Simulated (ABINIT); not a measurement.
# CsI (Pm-3m): G0W0 in ABINIT against the bands in the self-energy

How does the gap of CsI (Pm-3m) converge in the bands in the self-energy?

Main program and level: ABINIT 10.8.3; PBE and many-body steps on it, plane waves.

## (1) The starting structure

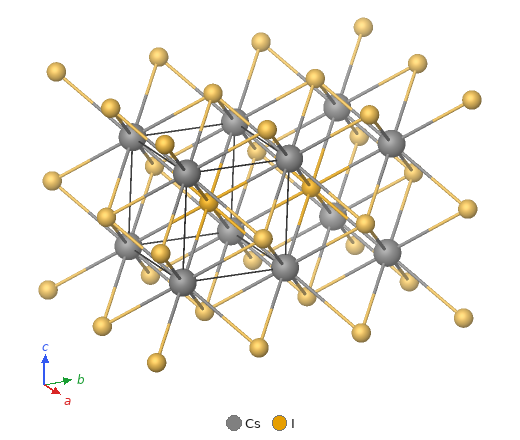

Start, viewed slightly off an axis; caesium grey, iodine orange. 1×2×1 cells are drawn. Some periodic images of atoms are drawn too.

Structure file:

```cif
data_structure
_symmetry_space_group_name_H-M 'P 1'
_symmetry_Int_Tables_number 1
_cell_length_a 4.5667
_cell_length_b 4.5667
_cell_length_c 4.5667
_cell_angle_alpha 90.000
_cell_angle_beta 90.000
_cell_angle_gamma 90.000
_cell_volume 95.24
loop_
_atom_site_label
_atom_site_type_symbol
_atom_site_fract_x
_atom_site_fract_y
_atom_site_fract_z
_atom_site_occupancy
Cs1 Cs 0.00000 0.00000 0.00000 1
I2 I 0.50000 0.50000 0.50000 1
```

The cell and positions come from the Crystallography Open Database and are kept as given unless a step says otherwise. Spin-orbit coupling is left out unless a step names it.

## (2) Screening, 4×4×4 mesh, 445 bands, screening to 217.7 eV

This step: ABINIT 10.8.3; RPA screening on PBE, plane waves, norm-conserving pseudopotentials.

The RPA dielectric matrix is built and inverted for each q.

run.abi reads:

```
acell 3*1.0 Angstrom
rprim 
  4.566700000000 0.000000000000 0.000000000000
  0.000000000000 4.566700000000 0.000000000000
  0.000000000000 0.000000000000 4.566700000000
ntypat 2
znucl 55 53
natom 2
typat 1 2
xred 
  0.000000000000 0.000000000000 0.000000000000
  0.500000000000 0.500000000000 0.500000000000
pp_dirpath "pseudos"
pseudos "Cs.upf, I.upf"
ecut 31
ngkpt 4 4 4
nshiftk 1
shiftk 0 0 0
kptopt 1
chksymbreak 0
istwfk *1
occopt 1
irdwfk 1
optdriver 3
nband 445
ecuteps 8
inclvkb 2
awtr 1
symchi 1
indata_prefix "in"
outdata_prefix "out"
tmpdata_prefix "tmp"
```

Command:

```
$ OMP_NUM_THREADS=1 mpirun -n 4 abinit run.abi > log
```

The log of the run:

```text
.Version 10.8.3 of ABINIT. v10.8.2 released Aug 2026.

 Symmetries : space group Pm -3 m (#221); Bravais cP (primitive cubic)
[... echo of the input left out ...]
== DATASET  1 ==================================================================
-   mpi_nproc: 4, omp_nthreads: 1 (-1 if OMP is not activated)

--- !DatasetInfo
iteration_state: {dtset: 1, }
dimensions: {natom: 2, nkpt: 10, mband: 445, nsppol: 1, nspinor: 1, nspden: 1, mpw: 5400, }
cutoff_energies: {ecut:  31.0, pawecutdg:  -1.0, }
electrons: {nelect:   1.60000000E+01, charge:   0.00000000E+00, occopt:   1.00000000E+00, tsmear:   1.00000000E-02, }

 SCREENING: Calculation of the susceptibility and dielectric matrices

 Based on a program developped by R.W. Godby, V. Olevano, G. Onida, and L. Reining.
 Incorporated in ABINIT by V. Olevano, G.-M. Rignanese, and M. Torrent.
.Using double precision arithmetic ; gwpc =  8

[... cell and pseudopotentials left out ...]
--------------------------------------------------------------------------------

 ==== K-mesh for the wavefunctions ====
 Number of points in the irreducible wedge :    10
[... list of points left out ...]
 Together with 48 symmetry operations and time-reversal symmetry
 yields    64 points in the full Brillouin Zone.

 ==== Q-mesh for the screening function ====
 Number of points in the irreducible wedge :    10
[... list of points left out ...]
 Together with 48 symmetry operations and time-reversal symmetry
 yields    64 points in the full Brillouin Zone.

 setmesh: FFT mesh size selected  =    36x   36x   36
          total number of points  =        46656

 vcoul_init : cutoff-mode = AUXILIARY_FUNCTION
 q-points for optical limit:   1
     1)      0.000010    0.000020    0.000030

- screening: taking advantage of time-reversal symmetry
- Maximum band index for partially occupied states nbvw = 8
- Remaining bands to be divided among processors   nbcw = 437
- Number of bands treated by each node ~109

 Number of electrons calculated from density =   16.0000; Expected =   16.0000
 average of density, n =  0.024895
 r_s =    2.1245
 omega_plasma =   15.2200 [eV]

 calculating chi0 at frequencies [eV] :
  1    0.000000E+00    0.000000E+00
  2    0.000000E+00    1.521996E+01

--------------------------------------------------------------------------------
  q-point number  1        q = ( 0.000000, 0.000000, 0.000000) [r.l.u.]
--------------------------------------------------------------------------------
[... chi0 elements left out ...]
 For q-point:  0.000010 0.000020 0.000030
  dielectric constant =   3.1233
  dielectric constant without local fields =   3.8029

  Average fulfillment of the sum rule on Im[epsilon] for q-point    1 :    103.32  [%]
[... wings left out ...]
  q-point number  2        q = ( 0.250000, 0.000000, 0.000000) [r.l.u.]
--------------------------------------------------------------------------------
[... chi0 elements left out ...]
  Average fulfillment of the sum rule on Im[epsilon] for q-point    2 :    109.15  [%]

 [... 8 further q-points ...]
```

Elapsed: 5.4 min, on 4 MPI ranks of Intel Xeon Platinum 8488C (Sapphire Rapids), shared host; peak memory 4.4 GiB; 22 min of CPU time.

Numbers from this step:

- ε∞ with local fields, on this mesh, along the program's q direction: 3.123
- the same without local fields: 3.803
- plasma frequency: 15.22 eV
- plane waves in the screening matrix: 739

Local fields lower ε∞ by 18 %.

## (3) 16 bands

This step: G0W0 on PBE, plane waves, norm-conserving pseudopotentials.

run.abi, as its differences from that of step 2:

```diff
@@ -23,8 +23,17 @@
 irdwfk 1
-optdriver 3
-nband 445
+optdriver 4
+nband 16
+gwcalctyp 0
+ecutsigx 31
+symsigma 1
+nkptgw 2
+kptgw 
+  0.5000000000 0.5000000000 0.0000000000
+  0.0000000000 0.0000000000 0.0000000000
+bdgw 
+  6 10
+  6 11
 ecuteps 8
-inclvkb 2
-awtr 1
-symchi 1
+irdscr 1
+ppmodel 1
 indata_prefix "in"
```

The log of the run:

```text
.Version 10.8.3 of ABINIT. v10.8.2 released Aug 2026.

 Symmetries : space group Pm -3 m (#221); Bravais cP (primitive cubic)
[... echo of the input left out ...]
== DATASET  1 ==================================================================
-   mpi_nproc: 4, omp_nthreads: 1 (-1 if OMP is not activated)

--- !DatasetInfo
iteration_state: {dtset: 1, }
dimensions: {natom: 2, nkpt: 10, mband: 16, nsppol: 1, nspinor: 1, nspden: 1, mpw: 5400, }
cutoff_energies: {ecut:  31.0, pawecutdg:  -1.0, }
electrons: {nelect:   1.60000000E+01, charge:   0.00000000E+00, occopt:   1.00000000E+00, tsmear:   1.00000000E-02, }

 SIGMA: Calculation of the GW corrections

 Based on a program developped by R.W. Godby, V. Olevano, G. Onida, and L. Reining.
 Incorporated in ABINIT by V. Olevano, G.-M. Rignanese, and M. Torrent.
.Using double precision arithmetic ; gwpc =  8

[... cell and pseudopotentials left out ...]
--------------------------------------------------------------------------------

 ==== K-mesh for the wavefunctions ====
 Number of points in the irreducible wedge :    10
[... list of points left out ...]
 Together with 48 symmetry operations and time-reversal symmetry
 yields    64 points in the full Brillouin Zone.

 ==== Q-mesh for screening function ====
 Number of points in the irreducible wedge :    10
[... list of points left out ...]
 Together with 48 symmetry operations and time-reversal symmetry
 yields    64 points in the full Brillouin Zone.

 vcoul_init : cutoff-mode = AUXILIARY_FUNCTION
 q-points for optical limit:   1
     1)      0.000010    0.000020    0.000030
 setmesh: FFT mesh size selected  =    45x   45x   45
          total number of points  =        91125

 Number of electrons calculated from density =   16.0000; Expected =   16.0000
 average of density, n =  0.024895
 r_s =    2.1245
 omega_plasma =   15.2200 [eV]

 === KS Band Gaps ===
  >>>> For spin  1
   Minimum direct gap =   3.9685 [eV], located at k-point      :   0.0000  0.0000  0.0000
   Fundamental gap    =   3.8826 [eV], Top of valence bands at :   0.5000  0.5000  0.0000
                                       Bottom of conduction at :   0.0000  0.0000  0.0000
 SIGMA fundamental parameters:
 PLASMON POLE MODEL  1
 number of plane-waves for SigmaX                 5257
 number of plane-waves for SigmaC and W            739
 number of plane-waves for wavefunctions          5257
 number of bands                                    16
 number of independent spin polarizations            1
 number of spinorial components                      1
 number of k-points in IBZ                          10
 number of q-points in IBZ                          10
 number of symmetry operations                      48
 number of k-points in BZ                           64
 number of q-points in BZ                           64
 number of frequencies for dSigma/dE                 9
 frequency step for dSigma/dE [eV]                0.25
 number of omega for Sigma on real axis              0
 max omega for Sigma on real axis  [eV]           0.00
 zcut for avoiding poles [eV]                     0.10

 EPSILON^-1 parameters (SCR file):
 dimension of the eps^-1 matrix on file            739
 dimension of the eps^-1 matrix used               739
 number of plane-waves for wavefunctions          5257
 number of bands                                   445
 number of q-points in IBZ                          10
 number of frequencies                               2
 number of real frequencies                          1
 number of imag frequencies                          1

 matrix elements of self-energy operator (all in [eV])

 Perturbative Calculation

--- !SelfEnergy_ee
iteration_state: {dtset: 1, }
kpoint     : [   0.500,    0.500,    0.000, ]
spin       : 1
KS_gap     :    4.255
QP_gap     :    5.756
Delta_QP_KS:    1.501
data: !SigmaeeData |
     Band     E0 <VxcDFT>   SigX SigC(E0)      Z dSigC/dE  Sig(E)    E-E0       E
        6   0.521 -10.693 -14.016   3.016   0.817  -0.224 -10.944  -0.251   0.270
        7   0.521 -10.693 -14.016   3.016   0.817  -0.224 -10.944  -0.251   0.270
        8   1.377 -11.175 -14.175   3.015   0.824  -0.213 -11.163   0.012   1.389
        9   5.632  -6.875  -3.183  -1.943   0.865  -0.156  -5.361   1.513   7.145
       10   6.310  -7.494  -3.617  -1.814   0.866  -0.155  -5.708   1.786   8.096

--- !SelfEnergy_ee
iteration_state: {dtset: 1, }
kpoint     : [   0.000,    0.000,    0.000, ]
spin       : 1
KS_gap     :    3.968
QP_gap     :    5.381
Delta_QP_KS:    1.413
data: !SigmaeeData |
     Band     E0 <VxcDFT>   SigX SigC(E0)      Z dSigC/dE  Sig(E)    E-E0       E
        6   1.291 -11.162 -14.184   3.021   0.825  -0.213 -11.163  -0.001   1.289
        7   1.291 -11.162 -14.184   3.021   0.825  -0.213 -11.163  -0.001   1.289
        8   1.291 -11.162 -14.184   3.021   0.825  -0.213 -11.163  -0.001   1.289
        9   5.259  -6.867  -3.168  -2.069   0.866  -0.155  -5.456   1.412   6.671
       10   5.570  -6.929  -3.251  -1.949   0.863  -0.159  -5.437   1.492   7.062
       11   5.570  -6.929  -3.251  -1.949   0.863  -0.159  -5.437   1.492   7.062

== END DATASET(S) ==============================================================
================================================================================

 -outvars: echo values of variables after computation  --------
           etotal      0.0000000000E+00
            nband          16
             nkpt          10
          spgroup         221
 [... the other variables as echoed above ...]

 Calculation completed.
```

Run time: 16 s. Hardware: 4 MPI ranks; peak memory 2 GiB.

This step gave:

- G0W0 gap on the points computed: 5.282 eV
- starting gap on the mesh: 3.883 eV
- k of the valence top: 0.5, 0.5, 0
- k of the conduction bottom: 0, 0, 0
- Z at the valence top: 0.824
- Z at the conduction bottom: 0.866
- least direct G0W0 gap on the computed points: 5.382 eV

## (4) 21 bands

run.abi, as its differences from that of step 3:

```diff
@@ -24,3 +24,3 @@
 optdriver 4
-nband 16
+nband 21
 gwcalctyp 0
```

The log of the run:

```text
.Version 10.8.3 of ABINIT. v10.8.2 released Aug 2026.

 Symmetries : space group Pm -3 m (#221); Bravais cP (primitive cubic)
[... echo of the input left out ...]
== DATASET  1 ==================================================================
-   mpi_nproc: 4, omp_nthreads: 1 (-1 if OMP is not activated)

--- !DatasetInfo
iteration_state: {dtset: 1, }
dimensions: {natom: 2, nkpt: 10, mband: 21, nsppol: 1, nspinor: 1, nspden: 1, mpw: 5400, }
cutoff_energies: {ecut:  31.0, pawecutdg:  -1.0, }
electrons: {nelect:   1.60000000E+01, charge:   0.00000000E+00, occopt:   1.00000000E+00, tsmear:   1.00000000E-02, }

 SIGMA: Calculation of the GW corrections

 Based on a program developped by R.W. Godby, V. Olevano, G. Onida, and L. Reining.
 Incorporated in ABINIT by V. Olevano, G.-M. Rignanese, and M. Torrent.
.Using double precision arithmetic ; gwpc =  8

[... cell and pseudopotentials left out ...]
--------------------------------------------------------------------------------

 ==== K-mesh for the wavefunctions ====
 Number of points in the irreducible wedge :    10
[... list of points left out ...]
 Together with 48 symmetry operations and time-reversal symmetry
 yields    64 points in the full Brillouin Zone.

 ==== Q-mesh for screening function ====
 Number of points in the irreducible wedge :    10
[... list of points left out ...]
 Together with 48 symmetry operations and time-reversal symmetry
 yields    64 points in the full Brillouin Zone.

 vcoul_init : cutoff-mode = AUXILIARY_FUNCTION
 q-points for optical limit:   1
     1)      0.000010    0.000020    0.000030
 setmesh: FFT mesh size selected  =    45x   45x   45
          total number of points  =        91125

 Number of electrons calculated from density =   16.0000; Expected =   16.0000
[...]
number of omega for Sigma on real axis              0
 max omega for Sigma on real axis  [eV]           0.00
 zcut for avoiding poles [eV]                     0.10

 EPSILON^-1 parameters (SCR file):
 dimension of the eps^-1 matrix on file            739
 dimension of the eps^-1 matrix used               739
 number of plane-waves for wavefunctions          5257
 number of bands                                   445
 number of q-points in IBZ                          10
 number of frequencies                               2
 number of real frequencies                          1
 number of imag frequencies                          1

 matrix elements of self-energy operator (all in [eV])

 Perturbative Calculation

--- !SelfEnergy_ee
iteration_state: {dtset: 1, }
kpoint     : [   0.500,    0.500,    0.000, ]
spin       : 1
KS_gap     :    4.255
QP_gap     :    5.715
Delta_QP_KS:    1.459
data: !SigmaeeData |
     Band     E0 <VxcDFT>   SigX SigC(E0)      Z dSigC/dE  Sig(E)    E-E0       E
        6   0.521 -10.693 -14.016   2.727   0.812  -0.232 -11.176  -0.483   0.038
        7   0.521 -10.693 -14.016   2.727   0.812  -0.232 -11.176  -0.483   0.038
        8   1.377 -11.175 -14.175   2.712   0.818  -0.222 -11.411  -0.236   1.141
[...]
--- !SelfEnergy_ee
iteration_state: {dtset: 1, }
kpoint     : [   0.000,    0.000,    0.000, ]
spin       : 1
KS_gap     :    3.968
QP_gap     :    5.386
Delta_QP_KS:    1.418
data: !SigmaeeData |
     Band     E0 <VxcDFT>   SigX SigC(E0)      Z dSigC/dE  Sig(E)    E-E0       E
[...]
10   5.570  -6.929  -3.251  -2.236   0.855  -0.170  -5.696   1.233   6.803
       11   5.570  -6.929  -3.251  -2.236   0.855  -0.170  -5.696   1.233   6.803

== END DATASET(S) ==============================================================
================================================================================

 -outvars: echo values of variables after computation  --------
           etotal      0.0000000000E+00
            nband          21
             nkpt          10
          spgroup         221
 [... the other variables as echoed above ...]

 Calculation completed.
```

The job ended after 22 s (4 MPI ranks; peak memory 2.1 GiB; 88 s of CPU time).

This step gave:

```
G0W0 gap on the points computed              : 5.28 eV
starting gap on the mesh                     : 3.883 eV
k of the valence top                         : 0.5, 0.5, 0
k of the conduction bottom                   : 0, 0, 0
Z at the valence top                         : 0.818
Z at the conduction bottom                   : 0.858
least direct G0W0 gap on the computed points : 5.386 eV
```

## (5) 47 bands

run.abi, as its differences from that of step 4:

```diff
@@ -24,3 +24,3 @@
 optdriver 4
-nband 21
+nband 47
 gwcalctyp 0
```

The log of the run:

```text
.Version 10.8.3 of ABINIT. v10.8.2 released Aug 2026.

 Symmetries : space group Pm -3 m (#221); Bravais cP (primitive cubic)
[... echo of the input left out ...]
== DATASET  1 ==================================================================
-   mpi_nproc: 4, omp_nthreads: 1 (-1 if OMP is not activated)

--- !DatasetInfo
iteration_state: {dtset: 1, }
dimensions: {natom: 2, nkpt: 10, mband: 47, nsppol: 1, nspinor: 1, nspden: 1, mpw: 5400, }
cutoff_energies: {ecut:  31.0, pawecutdg:  -1.0, }
electrons: {nelect:   1.60000000E+01, charge:   0.00000000E+00, occopt:   1.00000000E+00, tsmear:   1.00000000E-02, }

 SIGMA: Calculation of the GW corrections

 Based on a program developped by R.W. Godby, V. Olevano, G. Onida, and L. Reining.
 Incorporated in ABINIT by V. Olevano, G.-M. Rignanese, and M. Torrent.
.Using double precision arithmetic ; gwpc =  8

[... cell and pseudopotentials left out ...]
--------------------------------------------------------------------------------

 ==== K-mesh for the wavefunctions ====
 Number of points in the irreducible wedge :    10
[... list of points left out ...]
 Together with 48 symmetry operations and time-reversal symmetry
 yields    64 points in the full Brillouin Zone.

 ==== Q-mesh for screening function ====
 Number of points in the irreducible wedge :    10
[... list of points left out ...]
 Together with 48 symmetry operations and time-reversal symmetry
 yields    64 points in the full Brillouin Zone.

 vcoul_init : cutoff-mode = AUXILIARY_FUNCTION
 q-points for optical limit:   1
     1)      0.000010    0.000020    0.000030
 setmesh: FFT mesh size selected  =    45x   45x   45
          total number of points  =        91125

 Number of electrons calculated from density =   16.0000; Expected =   16.0000
[...]
number of omega for Sigma on real axis              0
 max omega for Sigma on real axis  [eV]           0.00
 zcut for avoiding poles [eV]                     0.10

 EPSILON^-1 parameters (SCR file):
 dimension of the eps^-1 matrix on file            739
 dimension of the eps^-1 matrix used               739
 number of plane-waves for wavefunctions          5257
 number of bands                                   445
 number of q-points in IBZ                          10
 number of frequencies                               2
 number of real frequencies                          1
 number of imag frequencies                          1

 matrix elements of self-energy operator (all in [eV])

 Perturbative Calculation

--- !SelfEnergy_ee
iteration_state: {dtset: 1, }
kpoint     : [   0.500,    0.500,    0.000, ]
spin       : 1
KS_gap     :    4.255
QP_gap     :    5.846
Delta_QP_KS:    1.591
data: !SigmaeeData |
     Band     E0 <VxcDFT>   SigX SigC(E0)      Z dSigC/dE  Sig(E)    E-E0       E
        6   0.521 -10.693 -14.016   2.043   0.801  -0.248 -11.718  -1.026  -0.505
        7   0.521 -10.693 -14.016   2.043   0.801  -0.248 -11.718  -1.026  -0.505
        8   1.377 -11.175 -14.175   1.951   0.806  -0.240 -12.021  -0.846   0.531
[...]
--- !SelfEnergy_ee
iteration_state: {dtset: 1, }
kpoint     : [   0.000,    0.000,    0.000, ]
spin       : 1
KS_gap     :    3.968
QP_gap     :    5.576
Delta_QP_KS:    1.608
data: !SigmaeeData |
     Band     E0 <VxcDFT>   SigX SigC(E0)      Z dSigC/dE  Sig(E)    E-E0       E
[...]
10   5.570  -6.929  -3.251  -2.781   0.843  -0.186  -6.173   0.756   6.326
       11   5.570  -6.929  -3.251  -2.781   0.843  -0.186  -6.173   0.756   6.326

== END DATASET(S) ==============================================================
================================================================================

 -outvars: echo values of variables after computation  --------
           etotal      0.0000000000E+00
            nband          47
             nkpt          10
          spgroup         221
 [... the other variables as echoed above ...]

 Calculation completed.
```

Run time: 40 s. Hardware: 4 MPI ranks; peak memory 2.3 GiB.

This step gave:

```yaml
g0w0_gap_on_the_points_computed: 5.471 eV
starting_gap_on_the_mesh: 3.883 eV
k_of_the_valence_top: 0.5, 0.5, 0
k_of_the_conduction_bottom: 0, 0, 0
z_at_the_valence_top: 0.806
z_at_the_conduction_bottom: 0.848
least_direct_g0w0_gap_on_the_computed_points: 5.576 eV
```

(Continued in part 2 of 2.)

[Paths, hosts, dates, memory and timing lines, banners, echoed tables and standing remarks are left out of the program output.]

[Logs are printed without paths, hosts, clocks, repeated set-up lines and the standing remarks that a program may print on its own settings, such as how far it seeks lower states.]

[Runs of the session that timed out or met a known fault of the program may be left out.]

[Hosts, paths, dates, database ids (printed as entryN), source tags and the programs' standing remarks are cut or masked in the printed files.]

[G0W0 gaps are taken among the corrected bands and points alone; a level outside them can change the order at an edge.]

[Where the unnamed code stands beside ABINIT at settings called matched, ABINIT's density can come from a denser mesh and the files from another edition; pairs whose starting gaps differed by over 0.03 eV were left out, so agreement reads better than it is.]
